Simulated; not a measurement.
# Field-gradient calculation of Sr$_{2}$AlPd$_{2}$ (part 1 of 2)

Sr$_{2}$AlPd$_{2}$ (Fdd2, 10 atoms in the cell), computed with DFT, PBE, dispersion d3bjatm, plane waves, PAW, no spin polarisation.

The structure derives from an entry of the Crystallography Open Database. Figures and captions count atoms from 1; the log counts them from 0 in places.

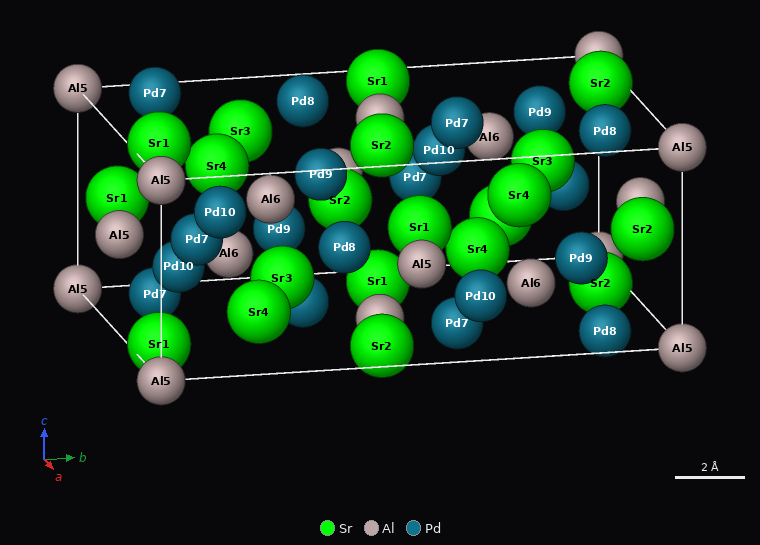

The input geometry (spheres-only view of the cell 4 times as large as that of the calculation, set on its symmetry axes, seen slightly off an axis; atoms are numbered from 1 in the order of the input).

Key numbers

| quantity | value |
| --- | --- |
| outcome | converged |
| space group (tolerance 0.01 Å) | Fdd2 (43) |
| electrons treated | 118 |
| free energy | −43153.4586 eV |
| Fermi energy | 10.561 eV |
| pressure | −0.82 GPa |
| field gradient V_zz (10²¹ V/m²) | Sr −6.62, Sr −6.62, Sr −6.62, Sr −6.62, Al −2.05, Al −2.05, Pd −8.03, Pd −8.03 (the first 8 of 10 sites) |
| largest force (length of the vector) | 0.028 eV/Å |
| hardware | 1 thread of Arm Neoverse V1, 24 GiB of memory available, shared host |
| wall time | 6.5 min |
| peak memory | 1.7 GiB |

Settings chosen away from the usual ones: hamiltonian.dispersion = "d3bjatm", basis.ecutwfc = "51.4 Ry". The program warns: the field gradients leave out spin–orbit coupling.

Input
```yaml
crystal:
  lattice:
    - [0.0, 7.7912, 3.02185]
    - [5.20725, 0.0, 3.02185]
    - [5.20725, 7.7912, 0.0]
  atoms:
    - { symbol: Sr, position: [0.25968, 0.69362, 0.6416] }
    - { symbol: Sr, position: [0.69362, 0.25968, 0.4051] }
    - { symbol: Sr, position: [0.8449, 0.6084, 0.55638] }
    - { symbol: Sr, position: [0.6084, 0.8449, 0.99032] }
    - { symbol: Al, position: [0.0, 0.0, 0.0] }
    - { symbol: Al, position: [0.25, 0.25, 0.25] }
    - { symbol: Pd, position: [0.68642, 0.25358, 0.069] }
    - { symbol: Pd, position: [0.25358, 0.68642, 0.991] }
    - { symbol: Pd, position: [0.259, 0.181, 0.99642] }
    - { symbol: Pd, position: [0.181, 0.259, 0.56358] }
kpoints:
  mp_grid: { grid: [7, 7, 7] }
scf:
  occupations: { method: fermi_dirac, width: 0.05 }
hamiltonian:
  xc: pbe
  pseudopotentials: { kind: paw }
  dispersion: d3bjatm
output:
  forces: true
  stress: true
  populations: true
  efg:
    quadrupole_moments_barn: { Sr: 0.305, Al: 0.1466, Pd: 0.66 }
    contact_densities: true
  write_density: true
  write_potential: true
  elf: true
  volumetric_format: npy
basis:
  ecutwfc: "51.4 Ry"
```

Command:
```bash
dft run input.yaml --threads 1 --pin off --max-ram 3072MiB --backend cpu --events-out ev --progress --plain --runs-dir out
```

What the program printed
```
Sr, Pd: output.efg is read without spin–orbit coupling, which moves field gradients at and beside such atoms by some per cent and up to a factor of two; PAW files take it under magnetization.noncollinear and magnetization.spin_orbit
Engine: dft, aarch64-unknown-linux-gnu
Pseudopotentials: kind: paw
Pseudopotential: Sr, paw, valence charge 10, recommended cutoff 420 eV (normal), Sr.paw
Pseudopotential: Al, paw, valence charge 3, recommended cutoff 420 eV (normal), Al.paw
Pseudopotential: Pd, paw, valence charge 18, recommended cutoff 420 eV (normal), Pd.paw
Functional definition: PBE
  parameter kappa = 0.804
  parameter beta = 0.06672455060314922
  exchange = pbe_x(kappa = kappa, mu = beta*pi^2/3)
  correlation = pbe_c(beta = beta)
Crystal: 10 atoms, lattice volume = 245.197 Å³
Basis set: ecut = 699.3326265218916 eV, 10223 PW (Γ), exchange–correlation on 150×108×162 points (8 copies of the dense FFT grid, shifted against one another)
Bands: 71, of which v1, the nominal top of the filled ones, is band 59 counted from 1 (58 counted from 0)
Symmetry: 4 space group operations
Space group: Fdd2 (ITA 43), of the structure as read, at distance tolerance 6.3e-5 Å
k-points: 64 of 343 (time reversal used)
Non-local potential: Sr, projectors of the file, l = 0: 3, l = 1: 2, l = 2: 2
Non-local potential: Al, projectors of the file, l = 0: 2, l = 1: 2, l = 2: 1
Non-local potential: Pd, projectors of the file, l = 0: 2, l = 1: 2, l = 2: 2, l = 3: 1
PAW form: soft (Blöchl's): semilocal exchange-correlation on the pseudo side does not see the compensation charge
PAW one-centre angular grid: Sr, 110 points (default); XC on 64 Gauss nodes
PAW one-centre angular grid: Al, 110 points (default); XC on 64 Gauss nodes
PAW one-centre angular grid: Pd, 590 points (default); XC on 64 Gauss nodes
Initial density: superposition of atomic densities (neutral atoms: chi_scale 0, normalization atom), corrected by the library's trained network
Initial wavefunctions: pseudopotential atomic-orbital guess
Functional: x = pbe(κ = 0.804, μ = 0.2195149727645171), c = pbe(β = 0.06672455060314922)
SCF iter   1: F=—  HF=-43153.442452 eV  |F-HF|=—  |Δ(HF+E_count)|=         —  Δρ=2.33e-3  dr2=1.47e-2  ethr=1.77e-3  ⟨swp⟩=10.1  Hψ=21667  notcnv=0  defer=25
preconditioner: auto → Kerker (q_TF=auto, 2.415 Å⁻¹)  [metal: Δε(μ)=0.001 eV  Ē_g=9.223 eV  σ=0.050 eV  W_gap=0.01  n_scr=66 (ndim 8)  ℏωp=20.9 eV  f_vac=0.000  D(μ)=5.79/eV (n_scr^D=30)]
SCF iter   2: F=—  HF=-43153.460178 eV  |F-HF|=—  |Δ(HF+E_count)|=   1.77e-2  Δρ=1.94e-3  dr2=1.27e-2  ethr=1.25e-5  ⟨swp⟩=3.4  Hψ=10439  notcnv=0  defer=63
SCF iter   3: F=—  HF=-43153.458835 eV  |F-HF|=—  |Δ(HF+E_count)|=   1.34e-3  Δρ=8.86e-4  dr2=2.78e-3  ethr=1.07e-5  ⟨swp⟩=2.5  Hψ=5735  notcnv=0  defer=63
SCF iter   4: F=—  HF=-43153.458584 eV  |F-HF|=—  |Δ(HF+E_count)|=   2.51e-4  Δρ=2.92e-4  dr2=2.76e-4  ethr=2.35e-6  ⟨swp⟩=2.0  Hψ=6195  notcnv=0  defer=63
SCF iter   5: F=—  HF=-43153.458556 eV  |F-HF|=—  |Δ(HF+E_count)|=   2.85e-5  Δρ=1.41e-4  dr2=7.51e-5  ethr=2.34e-7  ⟨swp⟩=1.2  Hψ=4679  notcnv=0  defer=63
SCF iter   6: F=—  HF=-43153.458572 eV  |F-HF|=—  |Δ(HF+E_count)|=   1.65e-5  Δρ=3.33e-5  dr2=6.21e-6  ethr=6.37e-8  ⟨swp⟩=2.2  Hψ=5649  notcnv=0  defer=63
SCF iter   7: F=—  HF=-43153.458571 eV  |F-HF|=—  |Δ(HF+E_count)|=   1.17e-6  Δρ=7.93e-6  dr2=3.04e-7  ethr=5.27e-9  ⟨swp⟩=2.1  Hψ=6840  notcnv=0  defer=63
SCF iter   8: F=-43153.458571 eV  HF=-43153.458571 eV  |F-HF|=2.24e-8  |Δ(HF+E_count)|=   3.01e-8  Δρ=2.94e-6  dr2=3.93e-8  ethr=8.47e-11  ⟨swp⟩=17.1  Hψ=35090  notcnv=0
SCF 1 converged in 8 iterations: F = -43153.458571 eV  dr2 = 3.93e-8
  greatest PAW one-centre occupation: 0.999 electrons in one spin orbital (limit 2), on the Pd atom at site 9 (counted from 0), in its partial waves of l = 0
```

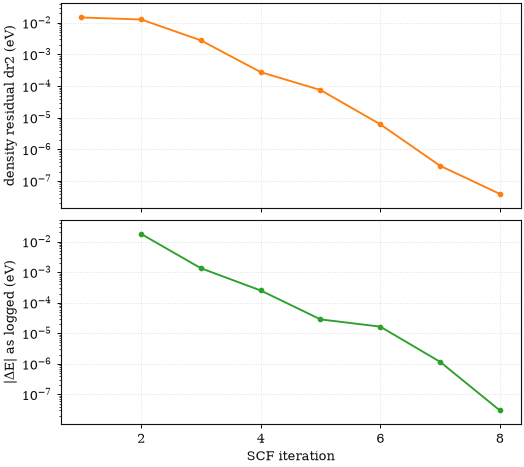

Convergence of the self-consistent field: density residual dr2 and size of the energy change against the SCF iteration. The residual falls at every step.

```
SCF converged after 8 iterations
Free energy (F): -43153.458571 eV
Harris-Foulkes:  -43153.458571 eV  (|F-HF|=2.24e-8)
Internal energy: -43153.411374 eV  (E = F + TS)
E sigma→0 (E₀):  -43153.434973 eV
Entropy (-TS):   -0.047197 eV (-4.720 meV/atom)
Fermi energy:    10.560711 eV
--- Per-component energies (eV) ---
  E_band       = -1491.400943
  E_kinetic    = 3090.729741
  E_local      = -14610.797545  (includes V_loc(G=0)·N_el)
  E_nonlocal   = 1695.339325
  E_hartree    = 5690.658029
  E_xc         = -1449.564101
  E_vxc        = -1555.003511  (∫ρ·V_xc dr)
  E_paw        = -26716.146299  (= ΣΔE_a)
  E_vpaw       = -1492.965974  (= ΣTr[D̂ρ^β])
  E_aug_tail   = 0.000063  (compensation charges beyond the density's cutoff)
  E_ewald      = -10850.183159
  E_disp       = -3.447428  (pairwise vdW)
  E_smearing   = -0.047197  (= −TS)
  E_closure    = 0.000000  (closes the sum)
  Σ components = -43153.458571   (vs F -43153.458571, Δ=0.00e0)
--- Forces (eV/Å), atoms counted from 1 ---
  atom   1  Sr    -0.01215544    -0.00595964     0.01148791
  atom   2  Sr     0.01215544     0.00595964     0.01148791
  atom   3  Sr     0.01215544    -0.00595964     0.01148791
  atom   4  Sr    -0.01215544     0.00595964     0.01148791
  atom   5  Al     0.00000000     0.00000000    -0.02517703
  atom   6  Al     0.00000000     0.00000000    -0.02517703
  atom   7  Pd    -0.00146827     0.02765988     0.00109204
  atom   8  Pd     0.00146827    -0.02765988     0.00109204
  atom   9  Pd     0.00146827     0.02765988     0.00109204
  atom  10  Pd    -0.00146827    -0.02765988     0.00109204
  max |Σ_I F_I| component: 3.43e-5 eV/Å
--- Stress (GPa, compression-positive) ---
       -0.990977       0.000000       0.000000
        0.000000      -0.547031       0.000000
        0.000000       0.000000      -0.931166
  P = ⅓ Tr σ = -0.8231 GPa (-8.231 kbar)
--- PAW observables at the nuclei: V_zz in 10²¹ V/m², potentials from the cell's mean, atoms counted from 1 ---
  atom   1  Sr V_zz =    -6.623791   η = 0.8465   by run symmetry: allowed   C_q = -48.8496 MHz
            electrostatic potential = -5510.929307 V   contact ρ = 401079.793918 e/Å³
  atom   2  Sr V_zz =    -6.623791   η = 0.8465   by run symmetry: allowed   C_q = -48.8496 MHz
            electrostatic potential = -5510.929307 V   contact ρ = 401079.793918 e/Å³
  atom   3  Sr V_zz =    -6.623791   η = 0.8465   by run symmetry: allowed   C_q = -48.8496 MHz
            electrostatic potential = -5510.929307 V   contact ρ = 401079.793918 e/Å³
  atom   4  Sr V_zz =    -6.623791   η = 0.8465   by run symmetry: allowed   C_q = -48.8496 MHz
            electrostatic potential = -5510.929307 V   contact ρ = 401079.793918 e/Å³
  atom   5  Al V_zz =    -2.054829   η = 0.3890   by run symmetry: allowed   C_q = -7.2839 MHz
            electrostatic potential = -1232.367558 V   contact ρ = 10087.278861 e/Å³
  atom   6  Al V_zz =    -2.054829   η = 0.3890   by run symmetry: allowed   C_q = -7.2839 MHz
            electrostatic potential = -1232.367558 V   contact ρ = 10087.278861 e/Å³
  atom   7  Pd V_zz =    -8.026216   η = 0.5880   by run symmetry: allowed   C_q = -128.0882 MHz
            electrostatic potential = -7245.791333 V   contact ρ = 865677.684256 e/Å³
  atom   8  Pd V_zz =    -8.026216   η = 0.5880   by run symmetry: allowed   C_q = -128.0882 MHz
            electrostatic potential = -7245.791333 V   contact ρ = 865677.684256 e/Å³
  atom   9  Pd V_zz =    -8.026216   η = 0.5880   by run symmetry: allowed   C_q = -128.0882 MHz
            electrostatic potential = -7245.791333 V   contact ρ = 865677.684256 e/Å³
  atom  10  Pd V_zz =    -8.026216   η = 0.5880   by run symmetry: allowed   C_q = -128.0882 MHz
            electrostatic potential = -7245.791333 V   contact ρ = 865677.684256 e/Å³
--- Band table (eV; the first three rows and the last of 64) ---
  k-point 0: bands = ["-73.8686", "-73.8686", "-73.8635", "-73.8635", "-39.7123", "-39.7112", "-39.6796", "-39.6793", "-39.5775", "-39.5772", "-39.5652", "-39.5652", "-39.5559", "-39.5559", "-39.5198", "-39.5197", "-24.8438", "-24.8166", "-24.8050", "-24.7889", "-7.1028", "-7.0347", "-7.0068", "-6.9441", "-6.9374", "-6.9154", "-6.9114", "-6.8400", "-6.7723", "-6.7708", "-6.7698", "-6.7633", "3.6444", "5.5005", "5.9847", "6.6687", "6.7318", "6.7837", "6.9724", "7.0237", "7.1701", "7.3161", "7.4869", "7.5570", "7.6608", "7.7865", "7.8038", "7.8581", "7.9746", "8.1322", "8.2211", "8.3366", "8.3476", "8.5031", "8.5129", "10.0920", "10.3546", "10.6609", "10.6817", "10.9692", "10.9839", "11.2063", "11.3730", "11.8124", "11.8525", "11.9243", "12.3396", "12.4806", "12.5029", "12.5598", "14.8372"]
  k-point 1: bands = ["-73.8686", "-73.8683", "-73.8637", "-73.8635", "-39.7118", "-39.7096", "-39.6807", "-39.6794", "-39.5774", "-39.5752", "-39.5652", "-39.5649", "-39.5561", "-39.5559", "-39.5228", "-39.5198", "-24.8414", "-24.8165", "-24.8053", "-24.7908", "-7.1077", "-7.0395", "-7.0266", "-6.9546", "-6.9248", "-6.9102", "-6.8890", "-6.8434", "-6.7844", "-6.7715", "-6.7667", "-6.7573", "3.7530", "5.4018", "6.0824", "6.6881", "6.7837", "6.8211", "6.9828", "7.0642", "7.1845", "7.3215", "7.4890", "7.5372", "7.6494", "7.7666", "7.7806", "7.8545", "7.9715", "8.1165", "8.2423", "8.3244", "8.3504", "8.4262", "8.5141", "9.7498", "9.9806", "10.3903", "10.5312", "10.8587", "11.3416", "11.4888", "11.6053", "11.6489", "11.9294", "12.0896", "12.3879", "12.5281", "12.6998", "12.7635", "14.7782"]
  k-point 2: bands = ["-73.8686", "-73.8676", "-73.8644", "-73.8635", "-39.7117", "-39.7043", "-39.6843", "-39.6794", "-39.5773", "-39.5695", "-39.5652", "-39.5641", "-39.5560", "-39.5559", "-39.5312", "-39.5198", "-24.8351", "-24.8163", "-24.8064", "-24.7959", "-7.1150", "-7.0629", "-7.0355", "-6.9603", "-6.9263", "-6.9059", "-6.8711", "-6.8388", "-6.7966", "-6.7705", "-6.7597", "-6.7479", "4.0290", "5.2239", "6.2484", "6.7560", "6.8761", "6.9408", "7.0227", "7.1478", "7.2369", "7.3544", "7.4752", "7.5394", "7.6305", "7.7296", "7.7414", "7.8422", "7.9498", "8.0824", "8.0949", "8.2050", "8.3403", "8.4340", "8.5209", "8.9651", "9.5773", "10.0780", "10.4942", "10.8118", "11.1849", "11.4760", "11.7625", "11.9555", "12.1621", "12.3493", "12.6401", "12.7631", "13.0582", "13.3524", "14.5561"]
  k-point 63: bands = ["-73.8666", "-73.8666", "-73.8655", "-73.8655", "-39.6973", "-39.6971", "-39.6902", "-39.6900", "-39.5641", "-39.5641", "-39.5633", "-39.5633", "-39.5525", "-39.5524", "-39.5424", "-39.5424", "-24.8214", "-24.8197", "-24.8065", "-24.8060", "-7.0996", "-7.0958", "-6.9919", "-6.9868", "-6.9580", "-6.9508", "-6.8340", "-6.8244", "-6.7973", "-6.7888", "-6.7351", "-6.7320", "4.6736", "4.7722", "6.7028", "6.7967", "7.0869", "7.1404", "7.2418", "7.2795", "7.4694", "7.4925", "7.5570", "7.5760", "7.6299", "7.6603", "7.7334", "7.7483", "7.7762", "7.8168", "7.8941", "7.9145", "7.9699", "7.9838", "8.1398", "8.1859", "9.7656", "9.8397", "10.7573", "10.8159", "11.3040", "11.3812", "11.7365", "11.8629", "12.2136", "12.3916", "13.0010", "13.0589", "13.4667", "13.6479", "14.4470"]
--- Löwdin populations: 10 sites ---
  site symbol       q [e]
     0     Sr      8.8283
     1     Sr      8.8283
     2     Sr      8.8283
     3     Sr      8.8283
     4     Al      4.9534
     5     Al      4.9534
     6     Pd     17.5914
     7     Pd     17.5914
     8     Pd     17.5914
     9     Pd     17.5914
  spilling = 0.020460 (of n_electrons = 118.000000)
```
